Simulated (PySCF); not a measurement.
# B3LYP/STO-6G run of CH3Cl (chloromethane)

What is the vertical ionisation energy of CH3Cl (chloromethane) at B3LYP/STO-6G? 

Program for the calculation: PySCF 2.14.0.

8 further runs of the same task are left out: 8 set aside as unsound or not needed.

**Measured values to compare with.**

NIST CCCBDB quotes, for the gas: vertical ionisation energy 11.29 eV.

The results are compared with them further down.

## Step 1: The system as given

The species is CH3Cl (5 atoms), meant as a singlet with charge 0. As SMILES, `CCl`. The shape is that of a PBE0-D4/def2-TZVP optimisation.

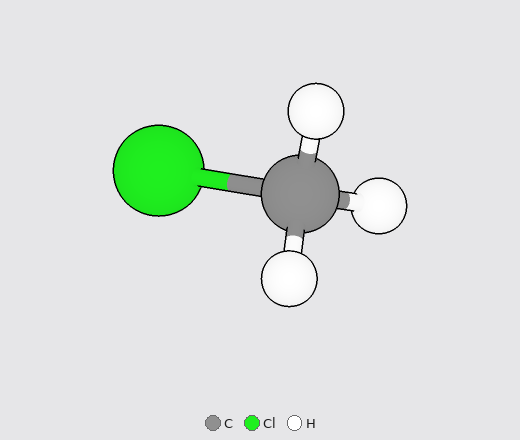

The structure, seen from a chosen angle (carbon grey, chlorine green, hydrogen white).

## Step 2: The energy at B3LYP/STO-6G

Contents of job.py:

```python
# CCl
from pyscf import gto, dft

mol = gto.Mole()
mol.atom = '''
C     -0.120900     0.010000     0.051300
Cl     1.469400    -0.290800    -0.672500
H     -0.284800    -0.715400     0.844700
H     -0.880000    -0.097100    -0.720100
H     -0.133800     1.019700     0.455100
'''
mol.verbose = 3
mol.max_memory = 1860
mol.charge = 0
mol.basis = 'sto-6g'
mol.build()

mf = dft.RKS(mol, xc='b3lyp')
mf.grids.level = 5
mf.conv_tol = 1e-10
mf.kernel()
if not mf.converged:
    mf = mf.newton().run(mf.mo_coeff, mf.mo_occ)

etot = mf.e_tot
print('E(%s) = %.9f' % ('B3LYP', etot))
```

The run is started by

```sh
$ OMP_NUM_THREADS=1 python job.py
```

Standard output:

```text
converged SCF energy = -498.430008097373
E(B3LYP) = -498.430008097
```

It took 4.5 s on 1 thread of Arm Neoverse N1, shared host; peak memory 0.19 GiB.

## Step 3: The doublet cation

Contents of job.py:

```python
from pyscf import gto, dft

mol = gto.Mole()
mol.atom = [
    ('C', (-0.120900, 0.010000, 0.051300)),
    ('Cl', (1.469400, -0.290800, -0.672500)),
    ('H', (-0.284800, -0.715400, 0.844700)),
    ('H', (-0.880000, -0.097100, -0.720100)),
    ('H', (-0.133800, 1.019700, 0.455100)),
]
mol.basis = 'sto-6g'
mol.charge = 1
mol.spin = 1
mol.max_memory = 1860
mol.verbose = 4
mol.build()

ks = dft.UKS(mol, xc='b3lyp')
ks.grids.level = 5
ks.conv_tol = 1e-10
ks.kernel()
if not ks.converged:
    ks = ks.newton().run(ks.mo_coeff, ks.mo_occ)

etot = ks.e_tot
print('E = %.10f Eh' % etot)
```

The run is started by

```sh
$ OMP_NUM_THREADS=1 python job.py
```

Standard output:

```text
PySCF version 2.14.0

[INPUT] num. atoms = 5
[INPUT] num. electrons = 25
[INPUT] charge = 1
[INPUT] spin (= nelec alpha-beta = 2S) = 1
[INPUT] symmetry False subgroup None
[INPUT] Mole.unit = angstrom
[INPUT] Symbol           X                Y                Z      unit          X                Y                Z       unit  Magmom
[INPUT]  1 C     -0.120900000000   0.010000000000   0.051300000000 AA   -0.228467888460   0.018897261246   0.096942950190 Bohr   0.0
[INPUT]  2 Cl     1.469400000000  -0.290800000000  -0.672500000000 AA    2.776763567436  -0.549532357024  -1.270840818770 Bohr   0.0
[INPUT]  3 H     -0.284800000000  -0.715400000000   0.844700000000 AA   -0.538194000276  -1.351910069514   1.596251657420 Bohr   0.0
[INPUT]  4 H     -0.880000000000  -0.097100000000  -0.720100000000 AA   -1.662958989617  -0.183492406695  -1.360791782299 Bohr   0.0
[INPUT]  5 H     -0.133800000000   1.019700000000   0.455100000000 AA   -0.252845355467   1.926953729219   0.860014359290 Bohr   0.0

nuclear repulsion = 51.538287178025
number of shells = 11
number of NR pGTOs = 102
number of NR cGTOs = 17
basis = sto-6g
ecp = {}

******** <class 'pyscf.dft.uks.UKS'> ********
method = UKS
initial guess = minao
damping factor = 0
level_shift factor = 0
DIIS = <class 'pyscf.scf.diis.CDIIS'>
diis_start_cycle = 1
diis_space = 8
diis_damp = 0
SCF conv_tol = 1e-10
SCF conv_tol_grad = None
SCF max_cycles = 50
direct_scf = True
direct_scf_tol = 1e-13
number electrons alpha = 13  beta = 12
XC library pyscf.dft.libxc version 7.0.0
    S. Lehtola, C. Steigemann, M. J.T. Oliveira, and M. A.L. Marques.,  SoftwareX 7, 1–5 (2018)
XC functionals = b3lyp
    P. J. Stephens, F. J. Devlin, C. F. Chabalowski, and M. J. Frisch.,  J. Phys. Chem. 98, 11623 (1994)
radial grids:
    Treutler-Ahlrichs [JCP 102, 346 (1995); DOI:10.1063/1.469408] (M4) radial grids

becke partition: Becke, JCP 88, 2547 (1988); DOI:10.1063/1.454033
pruning grids: <function nwchem_prune>
grids dens level: 5
symmetrized grids: False
atomic radii adjust function: <function treutler_atomic_radii_adjust>
small_rho_cutoff = 0
Set gradient conv threshold to 1e-05
tot grids = 156648
init E= -498.198887006094
[... the frontier-level lines of each cycle are left out ...]



cycle= 1 E= -498.012836109753  delta_E= 0.186  |g|= 0.162  |ddm|= 1.86
cycle= 2 E= -498.004059847032  delta_E= 0.00878  |g|= 0.212  |ddm|= 0.564
cycle= 3 E= -498.036408003035  delta_E= -0.0323  |g|= 0.00902  |ddm|= 0.304
cycle= 4 E= -498.036580846066  delta_E= -0.000173  |g|= 0.00377  |ddm|= 0.0345
cycle= 5 E= -498.036598759957  delta_E= -1.79e-05  |g|= 0.000559  |ddm|= 0.0112
cycle= 6 E= -498.036599357229  delta_E= -5.97e-07  |g|= 0.000172  |ddm|= 0.00193
cycle= 7 E= -498.036599404646  delta_E= -4.74e-08  |g|= 3.08e-05  |ddm|= 0.00068
cycle= 8 E= -498.036599406792  delta_E= -2.15e-09  |g|= 5.56e-06  |ddm|= 0.000151
cycle= 9 E= -498.036599407348  delta_E= -5.55e-10  |g|= 4.63e-06  |ddm|= 0.0001
cycle= 10 E= -498.036599407883  delta_E= -5.36e-10  |g|= 4.51e-06  |ddm|= 9.89e-05
cycle= 11 E= -498.036599408715  delta_E= -8.32e-10  |g|= 4.53e-06  |ddm|= 0.000154
cycle= 12 E= -498.036599406054  delta_E= 2.66e-09  |g|= 4.53e-06  |ddm|= 0.000493
cycle= 13 E= -498.036599396027  delta_E= 1e-08  |g|= 4.4e-06  |ddm|= 0.00189
cycle= 14 E= -498.036599321645  delta_E= 7.44e-08  |g|= 4.88e-06  |ddm|= 0.016
cycle= 15 E= -498.036599311201  delta_E= 1.04e-08  |g|= 4.69e-06  |ddm|= 0.00263
cycle= 16 E= -498.036599268785  delta_E= 4.24e-08  |g|= 6.3e-06  |ddm|= 0.0124
cycle= 17 E= -498.036599270285  delta_E= -1.5e-09  |g|= 3.82e-06  |ddm|= 0.00049
cycle= 18 E= -498.03659920941  delta_E= 6.09e-08  |g|= 3.54e-05  |ddm|= 0.0361
cycle= 19 E= -498.036599210057  delta_E= -6.47e-10  |g|= 3.16e-05  |ddm|= 0.000846
cycle= 20 E= -498.036599211416  delta_E= -1.36e-09  |g|= 1.37e-05  |ddm|= 0.00032
cycle= 21 E= -498.036599210827  delta_E= 5.89e-10  |g|= 4.19e-06  |ddm|= 0.00455
cycle= 22 E= -498.036599210852  delta_E= -2.46e-11  |g|= 4.86e-07  |ddm|= 0.000203
Extra cycle  E= -498.036599210853  delta_E= -6.82e-13  |g|= 4.83e-07  |ddm|= 1.99e-06
converged SCF energy = -498.036599210853  <S^2> = 0.75070871  2S+1 = 2.0007086
E = -498.0365992109 Eh
```

Run time: 14 s. Hardware: 1 thread of Arm Neoverse N1, shared host; peak memory 0.19 GiB.

## Step 4: Summary of results

Level: B3LYP/STO-6G.

```
                                          quantity          value
                       singlet CH3Cl: total energy  -498.43001 Eh
                      singlet CH3Cl: dipole moment         2.04 D
                        singlet CH3Cl: HOMO energy       -6.48 eV
                        singlet CH3Cl: LUMO energy        4.09 eV
                      singlet CH3Cl: HOMO–LUMO gap       10.56 eV
                      doublet cation: total energy  -498.03660 Eh
doublet cation: HOMO energy (highest over α and β)      -16.89 eV
 doublet cation: LUMO energy (lowest over α and β)      -14.76 eV
                              doublet cation: ⟨S²⟩          0.751
vertical ionisation energy (to the doublet cation)      10.705 eV
```

What this shows: The vertical ionisation energy comes to 10.71 eV (247 kcal/mol). −ε(HOMO) before ionisation, 6.48 eV, is 4.23 eV below this ionisation energy. The measured vertical value is 11.29 eV (NIST CCCBDB): this level is 0.58 eV (5 %) too low. In a minimal basis such a difference can be off by several eV, whatever the method. Mulliken charges (singlet CH3Cl) run from -0.22 on C1 to +0.12 on H3. Mulliken charges (doublet cation) run from -0.20 on C1 to +0.52 on Cl2; they depend strongly on the basis.
